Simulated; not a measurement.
Single-point calculation of Hf3ZrSe8

Hf3ZrSe8 (P2/m, 12 atoms in the cell), computed with DFT, PBE, plane waves, PAW, no spin polarisation.

The structure was made by a generator, so it may or may not be a known phase. Figures and captions count atoms from 1; the log counts them from 0 in places.

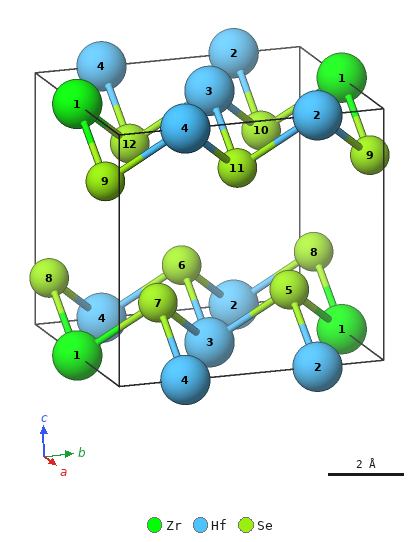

Fig. 1: The structure as given in the input (ball-and-stick view of the cell of the calculation, seen slightly off an axis; atoms are numbered from 1 in the order of the input). Near neighbours in the crystal (not all of them lie inside the picture): Zr has 6 Se at 2.70 to 2.71 Å; Hf has 6 Se at 2.69 Å; Se has 2 Hf at 2.69 Å and 1 Zr at 2.70 to 2.71 Å; Se has 3 Hf at 2.69 Å.

The input:
```yaml
crystal:
  lattice:
    - [6.5453377819, 0.0, -0.001712985]
    - [0.0, 7.5585403512, 0.0]
    - [-0.0025190682, 0.0, 7.0120252181]
  atoms:
    - { symbol: Zr, position: [0.5, 0.0, 0.0] }
    - { symbol: Hf, position: [0.0, 0.7498397761, 0.0] }
    - { symbol: Hf, position: [0.5, 0.5, 0.0] }
    - { symbol: Hf, position: [0.0, 0.2501602239, 0.0] }
    - { symbol: Se, position: [0.6678880742, 0.7483784575, 0.225157864] }
    - { symbol: Se, position: [0.1671282825, 0.5, 0.2245583372] }
    - { symbol: Se, position: [0.6678880742, 0.2516215425, 0.225157864] }
    - { symbol: Se, position: [0.1643570374, 0.0, 0.2251738032] }
    - { symbol: Se, position: [0.8356429626, 0.0, 0.7748261968] }
    - { symbol: Se, position: [0.3321119258, 0.7483784575, 0.774842136] }
    - { symbol: Se, position: [0.8328717175, 0.5, 0.7754416628] }
    - { symbol: Se, position: [0.3321119258, 0.2516215425, 0.774842136] }
basis:
  ecutwfc: "250 eV"
  ecutrho_ratio: 8
kpoints:
  mp_grid: { grid: [6, 6, 6] }
hamiltonian:
  xc: pbe
scf:
  occupations: { method: fixed }
  mixing: { preconditioner: local_kerker }
output:
  forces: true
  eigenvalues: true
  stress: true
```

Hardware: 4 threads of Intel Xeon (Granite Rapids), 32 GiB of memory available, shared host.

Launch command:
```bash
dft run input.yaml --threads 4 --pin off --max-ram 8192MiB --backend cpu --events-out ev --progress --plain --runs-dir out
```

What the program printed:
```
Warning: basis.ecutwfc = 250 eV is below the records' recommended 420 eV, and the density's cutoff is lower with it unless basis.ecutrho_ratio is high enough to keep the records' density cutoff: compare with a run at a higher cutoff
Engine: dft, x86_64-unknown-linux-gnu
Pseudopotentials: kind: paw
Pseudopotential: Zr, paw, valence charge 12, recommended cutoff 420 eV (normal), Zr.paw
Pseudopotential: Hf, paw, valence charge 26, recommended cutoff 420 eV (normal), Hf.paw
Pseudopotential: Se, paw, valence charge 16, recommended cutoff 420 eV (normal), Se.paw
Functional definition: PBE
  parameter kappa = 0.804
  parameter beta = 0.06672455060314922
  exchange = pbe_x(kappa = kappa, mu = beta*pi^2/3)
  correlation = pbe_c(beta = beta)
Crystal: 12 atoms, lattice volume = 346.907 Å³
Basis set: ecut = 250 eV, 3121 PW (Γ), exchange–correlation on 96×120×108 points (8 copies of the dense FFT grid, shifted against one another)
Bands: 131, of which v1, the nominal top of the filled ones, is band 109 counted from 1 (108 counted from 0)
Symmetry: 4 space group operations
Space group: P2/m (ITA 10), of the structure as read, at distance tolerance 7.0e-5 Å
k-points: 80 of 216
Non-local potential: Zr, projectors of the file, l = 0: 3, l = 1: 2, l = 2: 2, l = 3: 2
Non-local potential: Hf, projectors of the file, l = 0: 3, l = 1: 2, l = 2: 2, l = 3: 3
Non-local potential: Se, projectors of the file, l = 0: 2, l = 1: 2, l = 2: 3, l = 3: 1
PAW form: soft (Blöchl's): semilocal exchange-correlation on the pseudo side does not see the compensation charge
PAW one-centre angular grid: Zr, 590 points (default); XC on 64 Gauss nodes
PAW one-centre angular grid: Hf, 590 points (default); XC on 64 Gauss nodes
PAW one-centre angular grid: Se, 590 points (default); XC on 64 Gauss nodes
Initial density: superposition of atomic densities (neutral atoms: chi_scale 0, normalization atom), corrected by the library's trained network
Initial wavefunctions: pseudopotential atomic-orbital guess
Functional: x = pbe(κ = 0.804, μ = 0.2195149727645171), c = pbe(β = 0.06672455060314922)
SCF iter   1: F=—  HF=-95111.651581 eV  |F-HF|=—  |Δ(HF+E_count)|=         —  Δρ=5.95e-3  dr2=8.19e-2  ethr=1.77e-3  ⟨swp⟩=3.9  Hψ=28143  notcnv=0  defer=1359
SCF iter   2: F=—  HF=-95110.558670 eV  |F-HF|=—  |Δ(HF+E_count)|=    1.09e0  Δρ=4.15e-3  dr2=6.02e-2  ethr=3.76e-5  ⟨swp⟩=3.0  Hψ=21129  notcnv=0  defer=1595
SCF iter   3: F=—  HF=-95110.488337 eV  |F-HF|=—  |Δ(HF+E_count)|=   7.03e-2  Δρ=3.01e-3  dr2=2.77e-2  ethr=2.76e-5  ⟨swp⟩=2.0  Hψ=18057  notcnv=0  defer=1191
automatic band count: iteration 3 solves 126 bands in place of 131: the levels show a gap, and the empty bands left out lie too high to hold charge; the band table lists the bands solved (type scf.n_extra_bands for more)
SCF iter   4: F=—  HF=-95110.473761 eV  |F-HF|=—  |Δ(HF+E_count)|=   1.46e-2  Δρ=4.25e-4  dr2=1.56e-3  ethr=1.27e-5  ⟨swp⟩=2.0  Hψ=18052  notcnv=0  defer=1196
SCF iter   5: F=—  HF=-95110.473633 eV  |F-HF|=—  |Δ(HF+E_count)|=   1.27e-4  Δρ=1.81e-4  dr2=1.57e-4  ethr=7.16e-7  ⟨swp⟩=2.0  Hψ=18045  notcnv=0  defer=1199
SCF iter   6: F=—  HF=-95110.473650 eV  |F-HF|=—  |Δ(HF+E_count)|=   1.65e-5  Δρ=4.44e-5  dr2=1.67e-5  ethr=7.22e-8  ⟨swp⟩=2.0  Hψ=17888  notcnv=0  defer=913
SCF iter   7: F=—  HF=-95110.473648 eV  |F-HF|=—  |Δ(HF+E_count)|=   1.32e-6  Δρ=1.59e-5  dr2=1.93e-6  ethr=7.68e-9  ⟨swp⟩=2.0  Hψ=18800  notcnv=0  defer=912
SCF iter   8: F=-95110.473648 eV  HF=-95110.473648 eV  |F-HF|=5.32e-8  |Δ(HF+E_count)|=   6.11e-7  Δρ=3.77e-6  dr2=5.19e-8  ethr=4.59e-11  ⟨swp⟩=8.9  Hψ=46279  notcnv=0
SCF 1 converged in 8 iterations: F = -95110.473648 eV  dr2 = 5.19e-8
  greatest PAW one-centre occupation: 1.006 electrons in one spin orbital (limit 2), on the Zr atom at site 0 (counted from 0), in its partial waves of l = 0
SCF converged after 8 iterations
Free energy (F): -95110.473648 eV
Harris-Foulkes:  -95110.473648 eV  (|F-HF|=5.32e-8)
Internal energy: -95110.473648 eV  (E = F + TS)
E sigma→0 (E₀):  -95110.473648 eV
Fermi energy:    8.113606 eV
--- Per-component energies (eV) ---
  E_band       = -4188.937651
  E_kinetic    = 2552.494533
  E_local      = -49376.971148  (includes V_loc(G=0)·N_el)
  E_nonlocal   = -8239.977319
  E_hartree    = 23552.332557
  E_xc         = -1897.256054
  E_vxc        = -1776.350522  (∫ρ·V_xc dr)
  E_paw        = -39203.661675  (= ΣΔE_a)
  E_vpaw       = 5547.230013  (= ΣTr[D̂ρ^β])
  E_aug_tail   = -0.001645  (compensation charges beyond the density's cutoff)
  E_ewald      = -22497.432896
  E_smearing   = -0.000000  (= −TS)
  E_closure    = 0.000000  (closes the sum)
  Σ components = -95110.473648   (vs F -95110.473648, Δ=0.00e0)
--- Forces (eV/Å), atoms counted from 1 ---
  atom   1  Zr     0.00000000     0.00000000    -0.00000000
  atom   2  Hf     0.00000000    -0.01079980    -0.00000000
  atom   3  Hf     0.00000000     0.00000000     0.00000000
  atom   4  Hf     0.00000000     0.01079980     0.00000000
  atom   5  Se     0.01343309    -0.02306411    -0.02445263
  atom   6  Se    -0.00209385    -0.00000000    -0.03942996
  atom   7  Se     0.01343309     0.02306411    -0.02445263
  atom   8  Se    -0.02532053    -0.00000000    -0.02459776
  atom   9  Se     0.02532053     0.00000000     0.02459776
  atom  10  Se    -0.01343309    -0.02306411     0.02445263
  atom  11  Se     0.00209385     0.00000000     0.03942996
  atom  12  Se    -0.01343309     0.02306411     0.02445263
  max |Σ_I F_I| component: 1.39e-17 eV/Å
--- Stress (GPa, compression-positive) ---
       -0.348271      -0.000000       0.001542
       -0.000000      -0.345361       0.000000
        0.001542       0.000000      -0.203288
  P = ⅓ Tr σ = -0.2990 GPa (-2.990 kbar)
--- Band table (eV; the first three rows and the last of 80) ---
  k-point 0: bands = ["-55.0373", "-55.0350", "-55.0288", "-41.5033", "-39.5526", "-39.5520", "-39.5510", "-39.5505", "-39.5503", "-39.5503", "-39.5483", "-39.5468", "-39.5455", "-39.5454", "-39.5427", "-39.5424", "-39.5422", "-39.5407", "-39.5400", "-39.5372", "-39.5371", "-39.5370", "-39.5349", "-39.5346", "-39.5341", "-39.5338", "-39.5335", "-39.5329", "-39.5319", "-39.5315", "-39.5309", "-39.5290", "-39.5286", "-39.5284", "-39.5275", "-39.5267", "-39.5265", "-39.5246", "-39.5240", "-39.5225", "-39.5223", "-39.5185", "-39.5149", "-39.5140", "-23.4723", "-23.4686", "-23.4264", "-23.4245", "-23.4206", "-23.4070", "-23.4042", "-23.3863", "-23.3854", "-19.4917", "-19.4911", "-19.4767", "-6.6093", "-6.6044", "-6.6029", "-6.6025", "-6.5986", "-6.5977", "-6.5934", "-6.5882", "-6.5865", "-6.5833", "-6.5826", "-6.5804", "-6.5801", "-6.5780", "-6.5774", "-6.5744", "-6.5741", "-6.5731", "-6.5666", "-6.5665", "-6.5658", "-5.1080", "-4.1193", "-4.0153", "-3.9942", "-3.9926", "-3.9415", "-3.9354", "-3.8051", "3.2828", "3.5711", "3.9232", "4.1573", "4.6246", "4.6643", "4.8700", "5.2735", "5.3212", "5.5304", "5.5812", "5.6052", "5.6182", "5.6230", "5.7018", "5.7686", "5.8284", "6.2914", "6.5487", "6.6164", "6.9229", "7.5055", "8.1135", "8.1136", "8.7306", "9.4615", "9.4708", "9.7157", "10.0027", "10.1241", "10.4852", "10.6922", "11.0747", "11.1701", "11.3260", "11.3666", "12.0141", "12.2457", "12.3465", "12.7558", "12.9121"]
  k-point 1: bands = ["-55.0371", "-55.0352", "-55.0288", "-41.5034", "-39.5504", "-39.5495", "-39.5475", "-39.5471", "-39.5468", "-39.5460", "-39.5456", "-39.5447", "-39.5441", "-39.5434", "-39.5429", "-39.5423", "-39.5417", "-39.5407", "-39.5400", "-39.5396", "-39.5388", "-39.5383", "-39.5364", "-39.5358", "-39.5356", "-39.5354", "-39.5339", "-39.5334", "-39.5322", "-39.5320", "-39.5310", "-39.5305", "-39.5305", "-39.5293", "-39.5285", "-39.5279", "-39.5275", "-39.5260", "-39.5245", "-39.5219", "-39.5212", "-39.5199", "-39.5194", "-39.5185", "-23.4700", "-23.4692", "-23.4251", "-23.4231", "-23.4225", "-23.4110", "-23.4050", "-23.3856", "-23.3848", "-19.4911", "-19.4910", "-19.4776", "-6.6130", "-6.6048", "-6.6043", "-6.6003", "-6.5990", "-6.5937", "-6.5890", "-6.5881", "-6.5880", "-6.5872", "-6.5853", "-6.5819", "-6.5787", "-6.5768", "-6.5759", "-6.5746", "-6.5734", "-6.5715", "-6.5692", "-6.5673", "-6.5629", "-5.0946", "-4.1241", "-4.0364", "-3.9907", "-3.9891", "-3.9454", "-3.9395", "-3.7982", "3.2787", "3.6571", "3.9185", "4.1542", "4.5808", "4.6213", "4.8134", "5.2913", "5.3364", "5.5518", "5.6195", "5.6247", "5.6294", "5.6569", "5.6933", "5.7766", "5.8294", "6.4055", "6.5427", "6.6083", "6.9415", "7.2296", "8.1052", "8.1053", "8.7100", "9.4604", "9.4709", "9.7711", "10.0358", "10.1094", "10.4201", "10.6058", "11.0800", "11.1714", "11.3288", "11.3742", "12.0764", "12.3925", "12.5399", "12.7795", "12.9408"]
  k-point 2: bands = ["-55.0373", "-55.0351", "-55.0288", "-41.5035", "-39.5513", "-39.5501", "-39.5484", "-39.5465", "-39.5457", "-39.5447", "-39.5442", "-39.5441", "-39.5433", "-39.5428", "-39.5427", "-39.5420", "-39.5415", "-39.5410", "-39.5409", "-39.5406", "-39.5396", "-39.5389", "-39.5385", "-39.5380", "-39.5377", "-39.5355", "-39.5351", "-39.5350", "-39.5338", "-39.5337", "-39.5326", "-39.5321", "-39.5316", "-39.5314", "-39.5302", "-39.5298", "-39.5274", "-39.5263", "-39.5246", "-39.5237", "-39.5221", "-39.5208", "-39.5201", "-39.5166", "-23.4687", "-23.4669", "-23.4280", "-23.4230", "-23.4228", "-23.4103", "-23.4049", "-23.3875", "-23.3869", "-19.4915", "-19.4910", "-19.4781", "-6.6173", "-6.6055", "-6.6045", "-6.6040", "-6.5983", "-6.5973", "-6.5903", "-6.5883", "-6.5873", "-6.5872", "-6.5861", "-6.5832", "-6.5788", "-6.5766", "-6.5751", "-6.5742", "-6.5721", "-6.5709", "-6.5705", "-6.5655", "-6.5650", "-5.0663", "-4.1339", "-4.0816", "-3.9810", "-3.9788", "-3.9546", "-3.9498", "-3.7850", "3.2668", "3.8480", "3.9098", "4.1604", "4.5079", "4.5501", "4.7185", "5.3201", "5.3643", "5.5667", "5.6221", "5.6282", "5.6729", "5.7199", "5.7444", "5.8314", "5.8337", "6.5308", "6.5861", "6.6287", "6.7263", "6.9770", "8.0870", "8.0875", "8.6530", "9.4511", "9.4639", "9.8195", "10.1021", "10.1063", "10.2873", "10.4499", "11.0912", "11.1649", "11.3404", "11.3846", "12.2060", "12.5275", "12.8039", "12.9948", "13.0947"]
  k-point 79: bands = ["-55.0360", "-55.0360", "-55.0290", "-41.5033", "-39.5486", "-39.5482", "-39.5478", "-39.5463", "-39.5452", "-39.5449", "-39.5447", "-39.5443", "-39.5431", "-39.5426", "-39.5424", "-39.5417", "-39.5416", "-39.5404", "-39.5402", "-39.5399", "-39.5392", "-39.5390", "-39.5380", "-39.5353", "-39.5351", "-39.5343", "-39.5337", "-39.5333", "-39.5330", "-39.5328", "-39.5313", "-39.5305", "-39.5298", "-39.5293", "-39.5278", "-39.5274", "-39.5266", "-39.5262", "-39.5260", "-39.5235", "-39.5214", "-39.5213", "-39.5202", "-39.5194", "-23.4528", "-23.4510", "-23.4277", "-23.4268", "-23.4185", "-23.4178", "-23.4105", "-23.3962", "-23.3943", "-19.4911", "-19.4908", "-19.4792", "-6.6067", "-6.6064", "-6.6000", "-6.5962", "-6.5957", "-6.5904", "-6.5901", "-6.5893", "-6.5887", "-6.5875", "-6.5848", "-6.5843", "-6.5833", "-6.5814", "-6.5798", "-6.5791", "-6.5754", "-6.5680", "-6.5674", "-6.5657", "-6.5653", "-4.2995", "-4.2863", "-4.2816", "-4.1886", "-4.0128", "-4.0128", "-4.0097", "-3.9952", "4.0995", "4.1055", "4.1059", "4.3676", "4.5204", "4.5730", "4.5750", "4.6296", "5.4851", "5.4974", "5.5184", "5.5313", "5.7402", "5.7636", "5.7683", "5.8137", "6.3748", "6.3776", "6.4203", "6.4457", "6.9510", "6.9530", "6.9551", "7.0267", "9.2761", "9.4028", "9.5275", "9.5278", "10.1003", "10.5022", "10.5087", "10.5349", "11.1911", "11.2033", "11.4408", "11.4499", "12.0796", "12.2511", "12.5577", "12.5701", "12.6288"]
```

Key numbers:

| quantity | value |
| --- | --- |
| outcome | converged |
| space group (tolerance 0.01 Å) | P2/m (10) |
| electrons treated | 218 |
| free energy | −95110.4736 eV |
| Fermi energy | 8.114 eV |
| gap on the k-point mesh | 0.49 eV |
| pressure | −0.30 GPa |
| largest force (length of the vector) | 0.039 eV/Å |
| wall time | 14 s (CPU time 56 s) |
| peak memory | 1.7 GiB |

Remarks:

Settings chosen away from the usual ones: scf.mixing.preconditioner set to local_kerker; basis.ecutrho_ratio set to 8; basis.ecutwfc set to 250 eV (from 420). These settings are looser than, or depart from, a standard set-up, so the numbers are not reference values for this system. Warnings of the run: the cutoff is below the recommended one. Spin–orbit coupling is left out, which matters for Hf.
